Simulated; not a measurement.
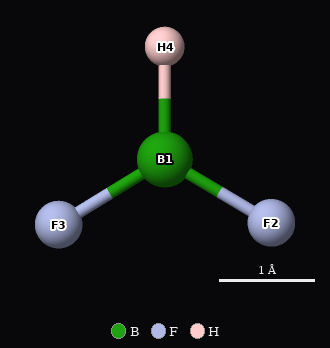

Fig. 1: The starting structure (ball-and-stick view, seen on its broad side; atoms are numbered from 1 in the order of the input).

# Run report: BHF2, geometry relaxation

- system: BHF2
- method: RKS PBE0-D4/def2-TZVP

Figures and captions count atoms from 1; the log counts them from 0 in places.

### The input
```yaml
crystal:
  periodic: [false, false, false]
  atoms:
    - {symbol: B, position_ang: [-1.540831, 1.768460, 0.487929]}
    - {symbol: F, position_ang: [-2.036531, 1.783627, -0.728661]}
    - {symbol: F, position_ang: [-1.889306, 0.782399, 1.283525]}
    - {symbol: H, position_ang: [-0.812515, 2.631947, 0.864807]}
basis:
  gaussian: {orbitals: def2-TZVP}
hamiltonian: {xc: pbe0, dispersion: d4}
relax: {f_tol: 0.005, max_steps: 200}
```

Machine: 8 threads of Arm Neoverse V1, 23 GiB of memory available, shared host.

Command:
```bash
dft run in.yaml --threads 8 --pin off --events-out ev --progress --plain --max-ram 19148MiB
```

### Log
```
Functional definition: PBE0
  name "PBE0"
  cite "Adamo & Barone, J. Chem. Phys. 110, 6158 (1999) doi:10.1063/1.478522"
  cite "Perdew, Burke & Ernzerhof, Phys. Rev. Lett. 77, 3865 (1996) doi:10.1103/PhysRevLett.77.3865"
  parent pbe
  parameter a = 0.25
  parameter kappa = 0.804
  parameter beta = 0.06672455060314922
  exchange = (1 - a)*pbe_x(kappa = kappa, mu = beta*pi^2/3) + a*exact_x
  correlation = pbe_c(beta = beta)
525 factors; their error is unknown
mean field evaluation 1: about -6124.1752 eV, gradient 3.6e1 eV
mean field evaluation 2: about -6122.7412 eV, gradient 4.9e1 eV
mean field evaluation 4: about -6125.8203 eV, gradient 5.0e-1 eV
mean field evaluation 8: about -6125.8435 eV, gradient 5.1e-3 eV
mean field -6125.84345121 eV, -225.1205945862 hartree, gradient 8.1e-5 eV, S^2 0.000000; 0 other end points of the search recorded, 0 dependent functions left out
the calculation of the forces begins
reference -6125.84347501 eV, -225.1205954607 hartree; 12, 12 occupied and 87, 87 virtual orbitals, 525 factors
relax step   1: F+E_penalty+E_count = -6125.86726131 eV  Δ(F+E_penalty+E_count) = +0.000e0 eV  max|allowed force component| = 1.013e-1 eV/Å  Δτ_max = 0.0000 Å  (23 SCF iters, accepted)
these checks for a lower state are left out or cut short: starts, cluster_reference, orbital_swaps, neighbouring_geometries, increment
525 factors; their error is unknown
mean field evaluation 16: about -6125.7831 eV, gradient 7.8e-2 eV
mean field -6125.80576790 eV, -225.1192097502 hartree, gradient 2.2e-5 eV, S^2 0.000000; 0 other end points of the search recorded, 0 dependent functions left out
the calculation of the forces begins
reference -6125.80579171 eV, -225.1192106250 hartree; 12, 12 occupied and 87, 87 virtual orbitals, 525 factors
relax step   2: F+E_penalty+E_count = -6125.82958906 eV  Δ(F+E_penalty+E_count) = +3.767e-2 eV  max|allowed force component| = 7.536e-1 eV/Å  Δτ_max = 0.0610 Å  (27 SCF iters, rejected (line search))
these checks for a lower state are left out or cut short: starts, cluster_reference, orbital_swaps, neighbouring_geometries, increment
525 factors; their error is unknown
mean field -6125.84374650 eV, -225.1206054379 hartree, gradient 1.2e-5 eV, S^2 0.000000; 0 other end points of the search recorded, 0 dependent functions left out
the calculation of the forces begins
reference -6125.84377030 eV, -225.1206063123 hartree; 12, 12 occupied and 87, 87 virtual orbitals, 525 factors
relax step   3: F+E_penalty+E_count = -6125.86755677 eV  Δ(F+E_penalty+E_count) = -2.955e-4 eV  max|allowed force component| = 4.437e-2 eV/Å  Δτ_max = 0.0054 Å  (26 SCF iters, accepted)
these checks for a lower state are left out or cut short: starts, cluster_reference, orbital_swaps, neighbouring_geometries, increment
525 factors; their error is unknown
mean field evaluation 32: about -6125.8438 eV, gradient 2.8e-5 eV
mean field -6125.84375114 eV, -225.1206056085 hartree, gradient 2.8e-5 eV, S^2 0.000000; 0 other end points of the search recorded, 0 dependent functions left out
the calculation of the forces begins
reference -6125.84377494 eV, -225.1206064830 hartree; 12, 12 occupied and 87, 87 virtual orbitals, 525 factors
relax step   4: F+E_penalty+E_count = -6125.86756141 eV  Δ(F+E_penalty+E_count) = -4.636e-6 eV  max|allowed force component| = 3.954e-2 eV/Å  Δτ_max = 0.0002 Å  (17 SCF iters, accepted)
these checks for a lower state are left out or cut short: starts, cluster_reference, orbital_swaps, neighbouring_geometries, increment
525 factors; their error is unknown
mean field -6125.84377621 eV, -225.1206065296 hartree, gradient 1.5e-5 eV, S^2 0.000000; 0 other end points of the search recorded, 0 dependent functions left out
the calculation of the forces begins
reference -6125.84380001 eV, -225.1206074043 hartree; 12, 12 occupied and 87, 87 virtual orbitals, 525 factors
relax step   5: F+E_penalty+E_count = -6125.86758769 eV  Δ(F+E_penalty+E_count) = -2.628e-5 eV  max|allowed force component| = 4.864e-3 eV/Å  Δτ_max = 0.0006 Å  (20 SCF iters, accepted)
```

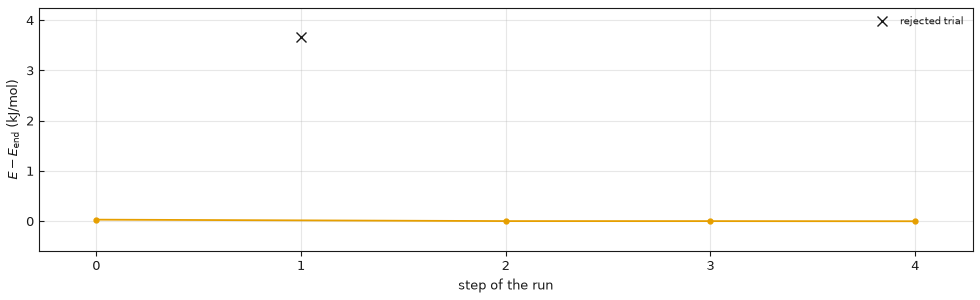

Fig. 2: Progress of the relaxation, step by step (the first geometry is step 0 here and step 1 in the log). Over 4 geometry steps the energy falls by 0.03 kJ/mol. The largest force component goes from 0.1 to 0.0049 eV/Å. The line search rejected the trial step at point 1 (counted from 0) and went back. B1 moves most after the best rigid fit: 0.005 Å. By element the largest moves are B 0.005 Å, H 0.002 Å, F 0.002 Å. (Atoms are counted from 1 in the order of the input.)

```
525 factors; their error is unknown
mean field -6125.84377621 eV, -225.1206065296 hartree, gradient 1.5e-5 eV, S^2 0.000000; 1 other end points of the search recorded, 0 dependent functions left out
the calculation of the forces begins
reference -6125.84380001 eV, -225.1206074043 hartree; 12, 12 occupied and 87, 87 virtual orbitals, 525 factors
Total energy: -6125.86761149 eV, -225.1214824602 hartree
Atom 0 at    -1.545119     1.770568     0.489505 Å, force    -0.003040    -0.004073    -0.001709 eV/Å
Atom 1 at    -2.034940     1.783154    -0.729012 Å, force     0.001886     0.000039     0.004864 eV/Å
Atom 2 at    -1.887838     0.781805     1.283079 Å, force     0.001285     0.003995    -0.003131 eV/Å
Atom 3 at    -0.811286     2.630906     0.864028 Å, force    -0.000131     0.000039    -0.000023 eV/Å
Dipole moment:     0.114022     0.133709     0.058204 e Å
```

### Trajectory as extended XYZ (Å, eV, eV/Å), 5 frames, from step=1 to step=5
```
4
Properties=species:S:1:pos:R:3:forces:R:3 step=1 energy=-6125.86726
B    -1.5408    1.7685    0.4879   -0.1013   0.0060   0.0219
F    -2.0365    1.7836   -0.7287    0.0364  -0.0090   0.0145
F    -1.8893    0.7824    1.2835    0.0353   0.0142  -0.0266
H    -0.8125    2.6319    0.8648    0.0296  -0.0113  -0.0098
4
Properties=species:S:1:pos:R:3:forces:R:3 step=2 energy=-6125.82959 accepted=F
B    -1.5889    1.8006    0.5075    0.7536  -0.5968  -0.3457
F    -2.0211    1.7731   -0.7351   -0.2170   0.1789   0.1904
F    -1.8739    0.7718    1.2772   -0.2264   0.2501   0.0504
H    -0.7953    2.6209    0.8580   -0.3102   0.1678   0.1049
4
Properties=species:S:1:pos:R:3:forces:R:3 step=3 energy=-6125.86756
B    -1.5451    1.7713    0.4897   -0.0228  -0.0444  -0.0095
F    -2.0351    1.7827   -0.7292    0.0116   0.0075   0.0245
F    -1.8879    0.7814    1.2830    0.0104   0.0305  -0.0163
H    -0.8110    2.6310    0.8642    0.0008   0.0064   0.0012
4
Properties=species:S:1:pos:R:3:forces:R:3 step=4 energy=-6125.86756
B    -1.5452    1.7712    0.4896   -0.0196  -0.0395  -0.0080
F    -2.0351    1.7828   -0.7294    0.0107   0.0050   0.0261
F    -1.8878    0.7815    1.2831    0.0086   0.0288  -0.0184
H    -0.8110    2.6309    0.8642    0.0003   0.0057   0.0004
4
Properties=species:S:1:pos:R:3:forces:R:3 step=5 energy=-6125.86759
B    -1.5451    1.7706    0.4895   -0.0030  -0.0041  -0.0017
F    -2.0349    1.7832   -0.7290    0.0019   0.0000   0.0049
F    -1.8878    0.7818    1.2831    0.0013   0.0040  -0.0031
H    -0.8113    2.6309    0.8640   -0.0001   0.0000   0.0000
```

### Key numbers

| quantity | value |
| --- | --- |
| outcome | converged |
| total energy | −6125.8676 eV |
| mean-field energy | −6125.8438 eV |
| dispersion energy | −0.0238 eV |
| SCF solution under orbital rotations | stable |
| largest force (length of the vector) at the end | 0.005 eV/Å |
| dipole moment | 0.89 D |
| wall time | 1.6 s (CPU time 9.2 s) |
| peak memory | 0.54 GiB |
